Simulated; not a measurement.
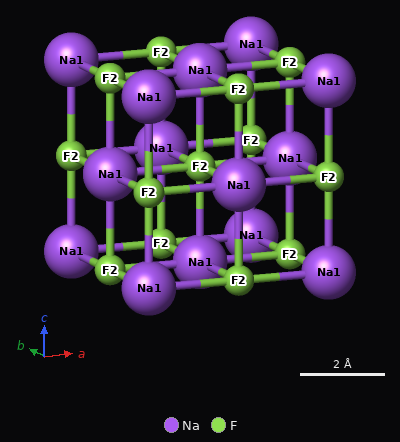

The input geometry (ball-and-stick view of the cell 4 times as large as that of the calculation, set on its symmetry axes, seen slightly off an axis; atoms are numbered from 1 in the order of the input). Near neighbours in the crystal (not all of them lie inside the picture): Na has 6 F at 2.33 Å; F has 6 Na at 2.33 Å.

## Single-point calculation of NaF

NaF (Fm-3m, 2 atoms in the cell), computed with DFT PBEsol, scalar-relativistic, plane waves, PAW, no spin polarisation.

The structure derives from an entry of the Crystallography Open Database. Figures and captions count atoms from 1; the log counts them from 0 in places.

### Log
```
Engine: dft, aarch64-unknown-linux-gnu
Pseudopotentials: kind: paw
Pseudopotential: Na, paw, valence charge 9, recommended cutoff 420 eV (normal), Na.paw
Pseudopotential: F, paw, valence charge 7, recommended cutoff 420 eV (normal), F.paw
Functional definition: PBEsol
  exchange = pbesol_x
  correlation = pbesol_c
Crystal: 2 atoms, lattice volume = 25.332 Å³
Basis set: ecut = 420 eV, 531 PW (Γ), exchange–correlation on 48×48×48 points (8 copies of the dense FFT grid, shifted against one another)
Bands: 12, of which v1, the nominal top of the filled ones, is band 8 counted from 1 (7 counted from 0)
Symmetry: 48 space group operations
Space group: Fm-3m (ITA 225), of the structure as read, at distance tolerance 2.9e-5 Å
k-points: 72 of 1728
Non-local potential: Na, projectors of the file, l = 0: 3, l = 1: 2, l = 2: 1
Non-local potential: F, projectors of the file, l = 0: 2, l = 1: 2, l = 2: 1
PAW form: soft (Blöchl's): semilocal exchange-correlation on the pseudo side does not see the compensation charge
PAW frozen core: Na, regenerated for the run's functional, and the local potential with it (the file was generated under x = pbe(κ = 0.804, μ = 0.2195149727645171), c = pbe(β = 0.06672455060314922))
PAW frozen core: F, regenerated for the run's functional, and the local potential with it (the file was generated under x = pbe(κ = 0.804, μ = 0.2195149727645171), c = pbe(β = 0.06672455060314922))
PAW one-centre angular grid: Na, 110 points (default); XC on 64 Gauss nodes
PAW one-centre angular grid: F, 110 points (default); XC on 64 Gauss nodes
Initial density: superposition of atomic densities (neutral atoms: chi_scale 0, normalization atom), corrected by the library's trained network
Initial wavefunctions: pseudopotential atomic-orbital guess
Functional: x = pbesol(κ = 0.804, μ = 0.12345679012345678), c = pbesol(β = 0.046)
SCF iter   1: F=—  HF=-2278.927928 eV  |F-HF|=—  |Δ(HF+E_count)|=         —  Δρ=1.14e-2  dr2=1.98e-2  ethr=1.77e-3  ⟨swp⟩=5.2  Hψ=4801  notcnv=0
preconditioner: auto → none  [insulator: Δε(μ)=5.931 eV  Ē_g=25.939 eV  σ=0.050 eV  W_gap=1.00  n_scr=8 (ndim 8)  ℏωp=27.6 eV  f_vac=0.108  D(μ)=0.00/eV (n_scr^D=0)  ε∞_Penn≈2.1]
SCF iter   2: F=—  HF=-2278.921746 eV  |F-HF|=—  |Δ(HF+E_count)|=   6.18e-3  Δρ=4.98e-3  dr2=3.51e-3  ethr=1.24e-4  ⟨swp⟩=2.0  Hψ=1957  notcnv=0
SCF iter   3: F=—  HF=-2278.920676 eV  |F-HF|=—  |Δ(HF+E_count)|=   1.07e-3  Δρ=4.67e-4  dr2=3.51e-5  ethr=2.19e-5  ⟨swp⟩=2.0  Hψ=1297  notcnv=0
SCF iter   4: F=—  HF=-2278.920699 eV  |F-HF|=—  |Δ(HF+E_count)|=   2.25e-5  Δρ=1.06e-4  dr2=6.48e-7  ethr=2.20e-7  ⟨swp⟩=2.0  Hψ=1440  notcnv=0
SCF iter   5: F=—  HF=-2278.920702 eV  |F-HF|=—  |Δ(HF+E_count)|=   3.02e-6  Δρ=5.04e-5  dr2=4.40e-7  ethr=4.05e-9  ⟨swp⟩=2.0  Hψ=1368  notcnv=0
SCF iter   6: F=-2278.920702 eV  HF=-2278.920702 eV  |F-HF|=7.75e-9  |Δ(HF+E_count)|=   8.75e-8  Δρ=8.28e-6  dr2=1.15e-8  ethr=6.25e-10  ⟨swp⟩=3.0  Hψ=3033  notcnv=0
SCF 1 converged in 6 iterations: F = -2278.920702 eV  dr2 = 1.15e-8
  greatest PAW one-centre occupation: 0.999 electrons in one spin orbital (limit 2), on the Na atom at site 0 (counted from 0), in its partial waves of l = 0
```

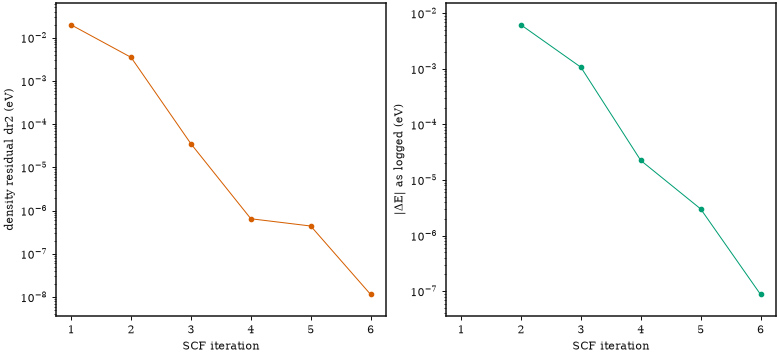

Convergence of the self-consistent field: density residual dr2 and size of the energy change against the SCF iteration. The residual falls at every step.

```
SCF converged after 6 iterations
Free energy (F): -2278.920702 eV
Harris-Foulkes:  -2278.920702 eV  (|F-HF|=7.75e-9)
Internal energy: -2278.920702 eV  (E = F + TS)
E sigma→0 (E₀):  -2278.920702 eV
Fermi energy:    3.840222 eV
--- Per-component energies (eV) ---
  E_band       = -235.450558
  E_kinetic    = 328.244293
  E_local      = -1702.417162  (includes V_loc(G=0)·N_el)
  E_nonlocal   = 189.773184
  E_hartree    = 602.927205
  E_xc         = -118.020837
  E_vxc        = -152.352419  (∫ρ·V_xc dr)
  E_paw        = -446.994480  (= ΣΔE_a)
  E_vpaw       = -104.558507  (= ΣTr[D̂ρ^β])
  E_aug_tail   = 0.001986  (compensation charges beyond the density's cutoff)
  E_ewald      = -1132.532028
  E_core_change = 0.097136  (= ΣΔE_core)
  E_smearing   = -0.000000  (= −TS)
  E_closure    = -0.000000  (closes the sum)
  Σ components = -2278.920702   (vs F -2278.920702, Δ=0.00e0)
--- Forces (eV/Å), atoms counted from 1 ---
  atom   1  Na    -0.00000000     0.00000000    -0.00000000
  atom   2  F      0.00000000    -0.00000000     0.00000000
  max |Σ_I F_I| component: 3.52e-29 eV/Å
--- Stress (GPa, compression-positive) ---
       -0.984446       0.000000       0.000000
       -0.000000      -0.984446      -0.000000
        0.000000      -0.000000      -0.984446
  P = ⅓ Tr σ = -0.9844 GPa (-9.844 kbar)
--- Band table (eV; the first three rows and the last of 72) ---
  k-point 0: bands = ["-45.9949", "-18.2198", "-18.0301", "-18.0301", "-18.0301", "0.7956", "0.7956", "0.7956", "6.8844", "19.5024", "19.5024", "19.5024"]
  k-point 1: bands = ["-45.9941", "-18.3441", "-18.0309", "-18.0309", "-17.8974", "0.6571", "0.7787", "0.7787", "7.1343", "18.4969", "19.6090", "19.6090"]
  k-point 2: bands = ["-45.9918", "-18.5118", "-18.0331", "-18.0331", "-17.7066", "0.3140", "0.7329", "0.7329", "7.8035", "17.0000", "19.8935", "19.8935"]
  k-point 71: bands = ["-45.9785", "-18.4682", "-18.1232", "-18.1232", "-17.5622", "-0.0712", "-0.0712", "0.2337", "13.7182", "13.7182", "15.7507", "17.3701"]
```

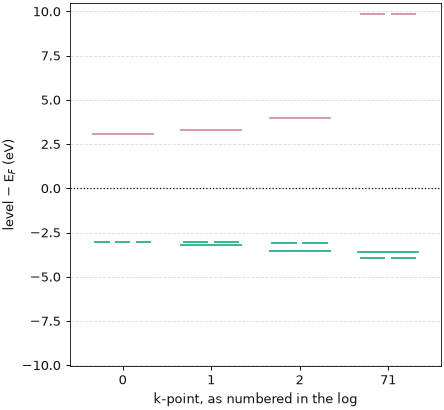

Kohn–Sham levels near the Fermi level (dotted) at the few k-points that the log prints; levels within 0.02 eV of each other stand side by side. Among these points the highest filled and lowest empty levels are 6.09 eV apart, which is the gap on the mesh.

The run was set up as follows.

### Input file
```yaml
crystal:
  lattice:
    - [0.0, 2.3310186614, 2.3310186614]
    - [2.3310186614, 0.0, 2.3310186614]
    - [2.3310186614, 2.3310186614, 0.0]
  atoms:
    - { symbol: Na, position: [0.0, 0.0, 0.0] }
    - { symbol: F, position: [0.5, 0.5, 0.5] }
basis:
  ecutwfc: 420
  ecutrho_ratio: 4
kpoints:
  mp_grid: { grid: [12, 12, 12] }
hamiltonian:
  xc: pbesol
scf:
  occupations: { method: gaussian, width: 0.05 }
output:
  forces: true
  stress: true
  eigenvalues: true
```

Launched with:
```bash
dft run input.yaml --threads 8 --pin off --max-ram 15360MiB --backend cpu --events-out ev --progress --plain --runs-dir out
```

### Summary

| quantity | value |
| --- | --- |
| outcome | converged |
| space group (tolerance 0.01 Å) | Fm-3m (225) |
| electrons treated | 16 |
| free energy | −2278.9207 eV |
| Fermi energy | 3.840 eV |
| gap on the k-point mesh | 6.09 eV |
| pressure | −0.98 GPa |
| largest force (length of the vector) | under 0.001 eV/Å |
| hardware | 8 threads of Arm Neoverse V2, 24 GiB of memory available, shared host |
| peak memory | 0.28 GiB |

Timing: the PBEsol single point behind this (2 atoms in its input) needed 0.35 s on 8 threads of Arm Neoverse V2. The machine was shared with other jobs. The program was a development build.
